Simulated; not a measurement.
# Migration path: V_Al in AlGaN₂

An Al vacancy in AlGaN₂ (P3m1), in a supercell of 128 atoms with charge −3. A path for an Al atom between two relaxed sites was found by the nudged elastic band method with three images, the highest of which climbs to the saddle (PBEsol). Points are images; the line only guides the eye.

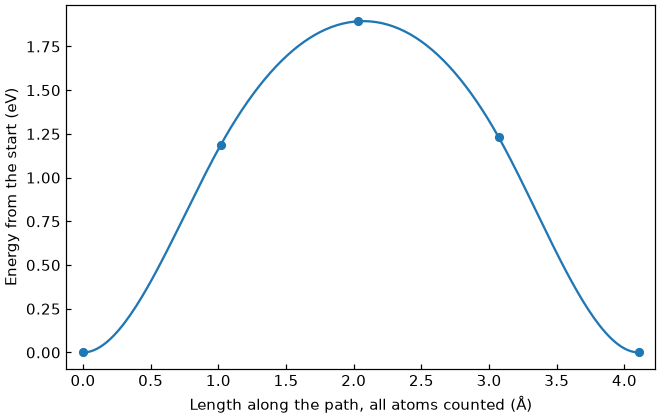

The barrier is 1.89 eV, the same both ways to within 0.01 eV. At the highest image the moving Al atom is 1.77 Å from its nearest neighbour, an N atom, against 1.80 Å at the start. With an assumed attempt frequency of 10¹³ per second, that means about 12 hops per second at 800 K. Charged cells stand in a uniform background. Whether AlGaN₂ takes this structure at room conditions isn't tested here.

Unless a measurement is named, the values are calculated.

Measured cost: 34 min on 4 threads of Arm Neoverse V1, shared host (nudged elastic band, PBEsol, Al31Ga32N64, 127 atoms, charge -3, k-mesh 1×1×1, cutoff 420 eV).
